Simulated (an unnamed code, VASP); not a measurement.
**ZnBr2 in two plane-wave programs**

Aim: how closely do two programs agree when they are given the same cell, functional and k mesh? The cell comes out of the VASP series on this material, whose earlier steps may have relaxed, scaled or displaced it; both programs get it as it stands.

Program: the unnamed code. Level of theory: plane waves, with VASP 6.6.1 beside it; single point at PBEsol, single point at PBEsol, spin-orbit coupling and band structure at PBEsol. Results are calculated unless marked as measured.

### Step 1. The starting structure

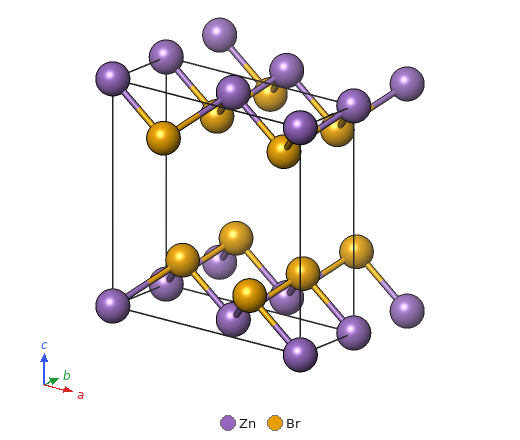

The starting structure, seen slightly off an axis (zinc purple, bromine orange). 1×2×1 cells are drawn. This picture shows the conventional cell, with its axes. Some periodic images of atoms are drawn too.

Coordinates:

```cif
data_structure
_symmetry_space_group_name_H-M 'P 1'
_symmetry_Int_Tables_number 1
_cell_length_a 3.8171
_cell_length_b 3.8171
_cell_length_c 7.0656
_cell_angle_alpha 98.360
_cell_angle_beta 98.360
_cell_angle_gamma 68.218
_cell_volume 94.11
loop_
_atom_site_label
_atom_site_type_symbol
_atom_site_fract_x
_atom_site_fract_y
_atom_site_fract_z
_atom_site_occupancy
Zn1 Zn 0.00000 0.00000 0.00000 1
Br2 Br 0.27034 0.27034 0.79697 1
Br3 Br 0.72966 0.72966 0.20303 1
```

### Step 2. The unnamed code: single point, PBEsol

The unnamed code runs on its default PAW (the set named soft_2) files.

With cell and atoms fixed, the geometry can't cause a difference; cores, projectors, grids and the points listed under the comparison can.

File input.yaml:

```yaml
crystal:
  lattice:
    - [3.16047, -2.140532, 0.0]
    - [3.16047, 2.140532, 0.0]
    - [-1.24067, 0.0, 6.955843]
  atoms:
    - { symbol: Zn, position: [0.0, 0.0, 0.0] }
    - { symbol: Br, position: [0.2703384834, 0.2703384834, 0.7969717345] }
    - { symbol: Br, position: [0.7296615166, 0.7296615166, 0.2030282655] }
hamiltonian:
  xc: pbesol
  pseudopotentials: { kind: paw }
kpoints:
  mp_grid: { grid: [8, 8, 4] }
scf:
  occupations: { method: gaussian, width: 0.02 }
  n_extra_bands: 4
output:
  forces: true
  stress: true
  eigenvalues: true
```

Launch:

```sh
$ dft run input.yaml --threads 2 --pin off --max-ram 4608MiB --backend cpu --events-out ev --progress --plain --runs-dir out
```

Numbers of over 12 decimals in the logs are rounded to 6 here.

Output:

```text
scf.n_extra_bands = 4 over 13 filled bands (N_el = 26.0): the run solves 17 bands
Engine: dft, aarch64-unknown-linux-gnu
Pseudopotentials: kind: paw
Pseudopotential: Zn, paw, valence charge 12, recommended cutoff 420 eV (normal), Zn.paw
Pseudopotential: Br, paw, valence charge 7, recommended cutoff 420 eV (normal), Br.paw
Functional definition: PBEsol
  exchange = pbesol_x
  correlation = pbesol_c
Crystal: 3 atoms, lattice volume = 94.114 Å³
Basis set: ecut = 420 eV, 1853 PW (Γ), exchange–correlation on 54×54×96 points (8 copies of the dense FFT grid, shifted against one another)
Bands: 17, of which v1, the nominal top of the filled ones, is band 13 counted from 1 (12 counted from 0)
Symmetry: 4 space group operations
Space group: C2/m (ITA 12), of the structure as read, at distance tolerance 4.5e-5 Å
k-points: 78 of 256
Non-local potential: Zn, projectors of the file, l = 0: 2, l = 1: 2, l = 2: 3, l = 3: 1
Non-local potential: Br, projectors of the file, l = 0: 2, l = 1: 2, l = 2: 2
PAW form: soft (Blöchl's): semilocal exchange-correlation on the pseudo side does not see the compensation charge
PAW frozen core: Zn, regenerated for the run's functional, and the local potential with it (the file was generated under x = pbe(κ = 0.804, μ = 0.219515), c = pbe(β = 0.066725))
PAW frozen core: Br, regenerated for the run's functional, and the local potential with it (the file was generated under x = pbe(κ = 0.804, μ = 0.219515), c = pbe(β = 0.066725))
PAW one-centre angular grid: Zn, 590 points (default); XC on 64 Gauss nodes
PAW one-centre angular grid: Br, 110 points (default); XC on 64 Gauss nodes
Initial density: superposition of atomic densities (neutral atoms: chi_scale 0, normalization atom), corrected by the library's trained network
Initial wavefunctions: pseudopotential atomic-orbital guess
Functional: x = pbesol(κ = 0.804, μ = 0.123457), c = pbesol(β = 0.046)
SCF iter   1: F=—  HF=-8756.128637 eV  |F-HF|=—  |Δ(HF+E_count)|=         —  Δρ=3.06e-3  dr2=8.68e-3  ethr=1.77e-3  ⟨swp⟩=6.4  Hψ=7677  notcnv=0
preconditioner: auto → Resta (q_TF=auto, 2.202 Å⁻¹)  ε∞=3.9  [insulator: Δε(μ)=3.064 eV  Ē_g=11.368 eV  σ=0.020 eV  W_gap=1.00  n_scr=20 (ndim 8)  ℏωp=19.5 eV  f_vac=0.198  D(μ)=0.00/eV (n_scr^D=0)  ε∞_Penn≈3.9]
SCF iter   2: F=—  HF=-8756.126909 eV  |F-HF|=—  |Δ(HF+E_count)|=   1.73e-3  Δρ=1.12e-3  dr2=2.03e-3  ethr=3.34e-5  ⟨swp⟩=2.3  Hψ=3336  notcnv=0
SCF iter   3: F=—  HF=-8756.126677 eV  |F-HF|=—  |Δ(HF+E_count)|=   2.32e-4  Δρ=9.30e-4  dr2=5.11e-4  ethr=7.79e-6  ⟨swp⟩=2.0  Hψ=2491  notcnv=0
SCF iter   4: F=—  HF=-8756.126548 eV  |F-HF|=—  |Δ(HF+E_count)|=   1.29e-4  Δρ=2.07e-4  dr2=3.26e-5  ethr=1.97e-6  ⟨swp⟩=2.8  Hψ=2416  notcnv=0
SCF iter   5: F=—  HF=-8756.126567 eV  |F-HF|=—  |Δ(HF+E_count)|=   1.83e-5  Δρ=5.86e-5  dr2=6.56e-6  ethr=1.25e-7  ⟨swp⟩=2.5  Hψ=2263  notcnv=0
SCF iter   6: F=—  HF=-8756.126567 eV  |F-HF|=—  |Δ(HF+E_count)|=   2.03e-7  Δρ=1.96e-5  dr2=3.07e-7  ethr=2.52e-8  ⟨swp⟩=2.7  Hψ=2183  notcnv=0
SCF iter   7: F=-8756.126567 eV  HF=-8756.126567 eV  |F-HF|=1.52e-8  |Δ(HF+E_count)|=   4.65e-7  Δρ=2.84e-6  dr2=9.83e-9  ethr=3.85e-10  ⟨swp⟩=6.0  Hψ=6906  notcnv=0
SCF 1 converged in 7 iterations: F = -8756.126567 eV  dr2 = 9.83e-9
  greatest PAW one-centre occupation: 0.989 electrons in one spin orbital (limit 2), on the Zn atom at site 0 (counted from 0), in its partial waves of l = 2
SCF converged after 7 iterations
Free energy (F): -8756.126567 eV
Harris-Foulkes:  -8756.126567 eV  (|F-HF|=1.52e-8)
Internal energy: -8756.126567 eV  (E = F + TS)
E sigma→0 (E₀):  -8756.126567 eV
Fermi energy:    2.937436 eV
--- Per-component energies (eV) ---
  E_band       = -90.832822
  E_kinetic    = 395.860262
  E_local      = -3224.708263  (includes V_loc(G=0)·N_el)
  E_nonlocal   = 760.245359
  E_hartree    = 1330.530261
  E_xc         = -656.295431
  E_vxc        = -257.067752  (∫ρ·V_xc dr)
  E_paw        = -6200.613564  (= ΣΔE_a)
  E_vpaw       = -426.224472  (= ΣTr[D̂ρ^β])
  E_aug_tail   = -0.000365  (compensation charges beyond the density's cutoff)
  E_ewald      = -1162.126722
  E_core_change = 0.981896  (= ΣΔE_core)
  E_smearing   = -0.000000  (= −TS)
  E_closure    = -0.000000  (closes the sum)
  Σ components = -8756.126567   (vs F -8756.126567, Δ=0.00e0)
--- Forces (eV/Å), atoms counted from 1 ---
  atom   1  Zn     0.00000000     0.00000000     0.00000000
  atom   2  Br    -0.02171845     0.00000000     0.02194157
  atom   3  Br     0.02171845     0.00000000    -0.02194157
  max |Σ_I F_I| component: 3.47e-18 eV/Å
--- Stress (GPa, compression-positive) ---
       -1.667116       0.000000       0.100470
        0.000000      -2.962286       0.000000
        0.100470       0.000000      -0.227616
  P = ⅓ Tr σ = -1.6190 GPa (-16.190 kbar)
--- Band table (eV; the first three rows and the last of 78) ---
  k-point 0: bands = [... 9 lower, 0.8854, 1.0713, 1.2270, 1.2931, 4.4838, 6.3654, 7.8133, 9.6287]
  k-point 1: bands = [... 9 lower, 0.8981, 1.0559, 1.1330, 1.2552, 4.7855, 6.3821, 7.8274, 9.3072]
  k-point 2: bands = [... 9 lower, 0.9139, 1.0374, 1.0421, 1.2541, 5.0916, 6.3917, 7.8417, 9.0293]
  k-point 77: bands = [... 9 lower, -0.7450, -0.0132, 0.7434, 0.9264, 4.8748, 7.3168, 9.3729, 9.5163]
```

Wall time 3.3 s (2 threads of Arm Neoverse V2, shared host); peak memory 0.4 GiB; 6.4 s of CPU time.

In the SCF lines HF is the Harris–Foulkes energy and dr2 the Hartree energy of the density residual, in eV; the loop may stop once dr2 is under the threshold and the program's other checks hold. Hψ counts applications of the Hamiltonian.

The run ends at a pressure of -1.62 GPa, with forces up to 0.031 eV/Å.

### Step 3. VASP: single point, PBEsol

The same cell, functional, mesh and smearing now go to VASP, with its own data sets and cutoff.

Lines of VASP's logs that name or quote its potential files are left out.

File INCAR:

```
SYSTEM = ZnBr2
PREC = Accurate
ENCUT = 400
EDIFF = 1E-08
NELM = 100
ISMEAR = 0
SIGMA = 0.02
LREAL = .FALSE.
ALGO = Normal
GGA = PS
NBANDS = 19
LORBIT = 11
LWAVE = .FALSE.
LCHARG = .FALSE.
KPAR = 4
```

File POSCAR:

```
ZnBr2
1.0
    3.1604700000     -2.1405320000      0.0000000000
    3.1604700000      2.1405320000      0.0000000000
   -1.2406700000      0.0000000000      6.9558430000
Zn Br
1 2
Direct
    0.0000000000      0.0000000000      0.0000000000
    0.2703384834      0.2703384834      0.7969717345
    0.7296615166      0.7296615166      0.2030282655
```

File KPOINTS:

```
Automatic mesh
0
Gamma
8 8 4
0 0 0
```

File KPOINTS_OPT:

```
points round the band edges
26
Reciprocal
  0.5000000000   0.0000000000   0.5000000000 1
  0.0000000000   0.0000000000   0.0000000000 1
  0.4959759646  -0.0040240354   0.5015796701 1
  0.5040240354   0.0040240354   0.4984203299 1
  0.5027254100  -0.0027254100   0.5000000000 1
  0.4972745900   0.0027254100   0.5000000000 1
  0.5000000000   0.0000000000   0.4911435456 1
  0.5000000000   0.0000000000   0.5088564544 1
  0.4849098673  -0.0150901327   0.5059237629 1
  0.5150901327   0.0150901327   0.4940762371 1
  0.5102202875  -0.0102202875   0.5000000000 1
  0.4897797125   0.0102202875   0.5000000000 1
  0.5000000000   0.0000000000   0.4667882961 1
  0.5000000000   0.0000000000   0.5332117039 1
 -0.0040240354  -0.0040240354   0.0015796701 1
  0.0040240354   0.0040240354  -0.0015796701 1
  0.0027254100  -0.0027254100   0.0000000000 1
 -0.0027254100   0.0027254100   0.0000000000 1
  0.0000000000   0.0000000000  -0.0088564544 1
  0.0000000000   0.0000000000   0.0088564544 1
 -0.0150901327  -0.0150901327   0.0059237629 1
  0.0150901327   0.0150901327  -0.0059237629 1
  0.0102202875  -0.0102202875   0.0000000000 1
 -0.0102202875   0.0102202875   0.0000000000 1
  0.0000000000   0.0000000000  -0.0332117039 1
  0.0000000000   0.0000000000   0.0332117039 1
```

PAW data sets: Zn and Br (PBE family, release 64).

Launch:

```sh
$ mpirun -np 4 vasp_std
```

Output:

```text
[banner, memory and clock lines left out]
running    4 mpi-ranks, on    1 nodes
 distrk:  each k-point on    1 cores,    4 groups
 distr:  one band on    1 cores,    1 groups

 POSCAR found type information on POSCAR ZnBr
 POSCAR found :  2 types and       3 ions
|                                                                             |
|               ----> ADVICE to this user running VASP <----                  |
|                                                                             |
|     You enforced a specific xc type in the INCAR file but a different       |
|     [... a line on the potential file left out ...]
|     I HOPE YOU KNOW WHAT YOU ARE DOING!                                     |
|                                                                             |

 LDA part: xc-table for (Slater+PW92), standard interpolation
 POSCAR, INCAR and KPOINTS ok, starting setup
 FFT: planning ... GRIDC
 FFT: planning ... GRID_SOFT
 FFT: planning ... GRID
 WAVECAR not read
 entering main loop
       N       E                     dE             d eps       ncg     rms          rms(c)
DAV:   1     0.159960479352E+03    0.15996E+03   -0.10375E+04  2964   0.110E+03
DAV:   2     0.700660102846E+01   -0.15295E+03   -0.14708E+03  3565   0.253E+02
DAV:   3    -0.774563615325E+01   -0.14752E+02   -0.14701E+02  3445   0.838E+01
DAV:   4    -0.797382889032E+01   -0.22819E+00   -0.22806E+00  3687   0.115E+01
DAV:   5    -0.797556695876E+01   -0.17381E-02   -0.17380E-02  3506   0.924E-01    0.611E+00
DAV:   6    -0.758254169998E+01    0.39303E+00   -0.84423E-01  3397   0.323E+01    0.453E+00
DAV:   7    -0.755121994244E+01    0.31322E-01   -0.37265E-01  3346   0.438E+00    0.159E+00
DAV:   8    -0.754857432027E+01    0.26456E-02   -0.23764E-02  3765   0.207E+00    0.342E-01
DAV:   9    -0.754807396001E+01    0.50036E-03   -0.50799E-03  3589   0.153E+00    0.707E-02
DAV:  10    -0.754807437617E+01   -0.41617E-06   -0.74956E-04  3858   0.421E-01    0.451E-02
DAV:  11    -0.754810694969E+01   -0.32574E-04   -0.11766E-04  3227   0.133E-01    0.170E-02
DAV:  12    -0.754810926911E+01   -0.23194E-05   -0.36246E-05  3608   0.103E-01    0.787E-03
DAV:  13    -0.754810920665E+01    0.62463E-07   -0.48099E-06  3627   0.511E-02    0.256E-03
DAV:  14    -0.754810988238E+01   -0.67573E-06   -0.12843E-06  3191   0.961E-03    0.144E-03
DAV:  15    -0.754810987845E+01    0.39236E-08   -0.26901E-07  3612   0.747E-03    0.508E-04
DAV:  16    -0.754810990033E+01   -0.21877E-07   -0.16586E-08  2712   0.177E-03    0.348E-04
DAV:  17    -0.754810990271E+01   -0.23797E-08   -0.95383E-09  2494   0.208E-03
   1 F= -.75481099E+01 E0= -.75481099E+01  d E =-.702774E-16
 Start KPOINTS_OPT (optional k-point list driver)
k-point batch [1-26\26]
       N       E                     dE             ncg
DAV:   1     0.245968913163E+04   -0.91174E+04      988
DAV:   2    -0.163220814845E+04   -0.40919E+04     1218
DAV:   3    -0.202115605958E+04   -0.38895E+03     1129
DAV:   4    -0.202749098569E+04   -0.63349E+01     1143
DAV:   5    -0.202755177495E+04   -0.60789E-01     1151
DAV:   6    -0.202755276682E+04   -0.99186E-03     1189
DAV:   7    -0.202755279060E+04   -0.23784E-04     1140
DAV:   8    -0.202755279131E+04   -0.70736E-06     1185
DAV:   9    -0.202755279133E+04   -0.21801E-07      964
DAV:  10    -0.202755279133E+04   -0.14722E-08      760
```

OUTCAR, selected parts (step 3):

```text
ion  position               nearest neighbor table
   1  0.000  0.000  0.000-   2 2.42   3 2.42   3 2.83   3 2.83   2 2.83   2 2.83
   2  0.270  0.270  0.797-   1 2.42   1 2.83   1 2.83
   3  0.730  0.730  0.203-   1 2.42   1 2.83   1 2.83

  LATTYP: Found a base centered monoclinic cell.
 ALAT       =     6.3209400000
 B/A-ratio  =     0.6772828092
 C/A-ratio  =     1.1178119037
 COS(beta)  =    -0.1755924679

 Subroutine GETGRP returns: Found  4 space group operations
 (whereof  4 operations were pure point group operations)

The static configuration has the point symmetry C_2h.

 Found     78 irreducible k-points:

   k-points           NKPTS =     78   k-points in BZ     NKDIM =     78   number of bands    NBANDS=     19

   dimension x,y,z NGX =    28 NGY =   28 NGZ =   48
   dimension x,y,z NGXF=    56 NGYF=   56 NGZF=   96

   ENCUT  =  400.0 eV  29.40 Ry    5.42 a.u.   6.22  6.22 11.52*2*pi/ulx,y,z

   NELECT =      26.0000    total number of electrons

 k-points in reciprocal lattice and weights: Automatic mesh
   0.00000000  0.00000000  0.00000000       0.004
   0.12500000  0.00000000  0.00000000       0.016
   0.25000000  0.00000000  0.00000000       0.016
   0.37500000  0.00000000  0.00000000       0.016
   0.50000000  0.00000000  0.00000000       0.008
   0.12500000  0.12500000  0.00000000       0.008
   0.25000000  0.12500000  0.00000000       0.016
   0.37500000  0.12500000  0.00000000       0.016
   0.50000000  0.12500000  0.00000000       0.016
[...]
-0.37500000  0.37500000  0.50000000       0.008
   0.50000000  0.50000000  0.50000000       0.004

 average (electrostatic) potential at core
       1 -38.8093       2 -65.3932       3 -65.3932

 E-fermi :  -1.1401

 k-point     1 :       0.0000    0.0000    0.0000
  band No.  band energies     occupation
    ...
      9      -2.1776      2.00000
     10      -1.7505      2.00000
     11      -1.5641      2.00000
     12      -1.4094      2.00000
     13      -1.3407      2.00000
     14       1.8391      0.00000
     15       3.7203      0.00000
     16       5.1651      0.00000
     17       6.9874      0.00000
     18       7.7904      0.00000
    ...

 k-point     2 :       0.1250    0.0000    0.0000
  band No.  band energies     occupation
    ...
      9      -2.5197      2.00000
     10      -2.1134      2.00000
     11      -1.8434      2.00000
     12      -1.4622      2.00000
     13      -1.3086      2.00000
     14       2.3277      0.00000
     15       4.2209      0.00000
     16       5.1365      0.00000
     17       6.9799      0.00000
     18       8.0839      0.00000
    ...

 k-point     3 :       0.2500    0.0000    0.0000
  band No.  band energies     occupation
    ...
      9      -3.3122      2.00000
     10      -2.7470      2.00000
     11      -2.1179      2.00000
     12      -1.4909      2.00000
     13      -1.3221      2.00000
     14       2.8759      0.00000
     15       4.6819      0.00000
     16       5.6979      0.00000
     17       7.3540      0.00000
     18       8.0533      0.00000
    ...

  Total       -0.9690295     -1.8105277     -0.1688458      0.0000000      0.0000000      0.0023090
  in kB      -16.4965985    -30.8221268     -2.8744033      0.0000000      0.0000000      0.0393087
  external PRESSURE =     -16.7310429 kB  Pullay stress =       0.0000000 kB

  energy-cutoff  :      400.00
  volume of cell :       94.11
      direct lattice vectors                 reciprocal lattice vectors
     3.160470000 -2.140532000  0.000000000     0.158204318 -0.233586791  0.028217910
     3.160470000  2.140532000  0.000000000     0.158204318  0.233586791  0.028217910
    -1.240670000  0.000000000  6.955843000     0.000000000  0.000000000  0.143764027

 POSITION                                       TOTAL-FORCE (eV/Angst)
 -----------------------------------------------------------------------------------
      0.00000      0.00000      0.00000        -0.000000      0.000000      0.000000
      0.72001      0.00000      5.54361        -0.001585      0.000000      0.000035
      4.36026      0.00000      1.41223         0.001585      0.000000     -0.000035
 -----------------------------------------------------------------------------------
    total drift:                               -0.000000     -0.000000     -0.000000

  FREE ENERGIE OF THE ION-ELECTRON SYSTEM (eV)
  ---------------------------------------------------
  free  energy   TOTEN  =        -7.5481099027 eV

  energy  without entropy=       -7.5481099027  energy(sigma->0) =       -7.54810990

 total charge
# of ion       s       p       d       tot
------------------------------------------
    1        0.459   0.326   9.811  10.596
    2        1.608   3.210   0.017   4.835
    3        1.608   3.210   0.017   4.835
--------------------------------------------------
tot          3.675   6.746   9.845  20.266

[... 3 further parts left out ...]
```

The run ends at a pressure of -1.67 GPa, with forces up to 0.0016 eV/Å.

### Step 4. Differences

Known differences besides the PAW data sets themselves: the cutoff is 420 eV in the unnamed code and 400 eV in VASP; the unnamed code makes its cores anew for this functional, VASP keeps those of its PBE data sets; VASP leaves aspherical gradient terms in its spheres out (LASPH is not set), the unnamed code keeps them. Total energies have different zeros and are not compared.

Both answers:

```
              quantity  unnamed  VASP  difference
        pressure (GPa)   -1.62  -1.67       +0.05
gap on the k mesh (eV)   3.093  3.085      +0.008
```

At this near-relaxed geometry the largest component of a force difference is 22 meV/Å. The unnamed code's pressure holds a Pulay correction of 0.04 GPa; VASP's holds none.

### Step 5. Further runs

The difference is large enough to ask for its cause, so further runs change the set-up of one program at a time, as the table lists.

```
                                                           run  r.m.s. force difference (meV/Å)
                                                      as above                               14
cores kept as stored, as VASP does, whose cores stay as stored                               13
                      unnamed's larger PAW set (cutoff 800 eV)                               14
                   norm-conserving potentials (cutoff 1143 eV)                               14
```

Wall times of the further runs, in the table's order: the unnamed code 3.2 s, the unnamed code 16 s and the unnamed code 14 s, on 2 threads of Arm Neoverse V2, shared host.

### Step 6. The unnamed code: single point, PBEsol, spin-orbit coupling

With cell and atoms fixed, the geometry can't cause a difference; cores, projectors, grids and the points listed under the comparison can.

The cell comes out of the VASP series on this material, whose earlier steps may have relaxed, scaled or displaced it; both programs get it as it stands.

Edit input.yaml of step 2 so:

```diff
@@ -11,3 +11,6 @@
   xc: pbesol
-  pseudopotentials: { kind: paw }
+  pseudopotentials: { kind: paw_fr }
+magnetization:
+  noncollinear: true
+  spin_orbit: true
 kpoints:
@@ -16,3 +19,3 @@
   occupations: { method: gaussian, width: 0.02 }
-  n_extra_bands: 4
+  n_extra_bands: 8
 output:
```

Launch:

```sh
$ dft run input.yaml --threads 2 --pin off --max-ram 4608MiB --backend cpu --events-out ev --progress --plain --runs-dir out
```

Output:

```text
[...]
non-collinear run that drives no moment, with spin-orbit: no starting moment large enough to seed its density (crystal.atoms[].spin), no starting occupations that ask for one, no magnetisation constraint and no magnetic field, so the semilocal B_xc is pinned to zero
Crystal: 3 atoms, lattice volume = 94.114 Å³
[...]
k-point 0: bands = [... 22 lower, 1.2883, 1.2883, 1.3976, 1.3976, 4.4875, 4.4875, 6.3651, 6.3651, ... 4 higher]
  k-point 1: bands = [... 22 lower, 1.2595, 1.2595, 1.3278, 1.3278, 4.7899, 4.7899, 6.3821, 6.3821, ... 4 higher]
  k-point 2: bands = [... 22 lower, 1.2142, 1.2142, 1.3167, 1.3167, 5.0966, 5.0966, 6.3919, 6.3919, ... 4 higher]
  k-point 77: bands = [... 22 lower, 0.6533, 0.6533, 1.0112, 1.0112, 4.8784, 4.8784, 7.3146, 7.3146, ... 4 higher]
[key lines of the parts left out:]
SCF converged after 9 iterations
Magnetization: |M| = 0.0000 μB,  M = (+0.0000, +0.0000, +0.0000) μB
Free energy (F): -8756.895969 eV
Fermi energy:    2.972250 eV
P = ⅓ Tr σ = -1.5955 GPa (-15.955 kbar)
```

Wall time 21 s (2 threads); peak memory 0.71 GiB; 42 s of CPU time.

The run ends at a pressure of -1.60 GPa, with forces up to 0.027 eV/Å.

(Part 1 of 2 ends here.)

[Lines on the potential files, build, host, timing and source positions are cut from VASP's logs without a mark.]

[Logs are printed without paths, hosts, clocks, repeated set-up lines and the standing remarks that a program may print on its own settings, such as how far it seeks lower states.]

[Hosts, paths, dates, database ids (printed as entryN), source tags and the programs' standing remarks are cut or masked in the printed files.]
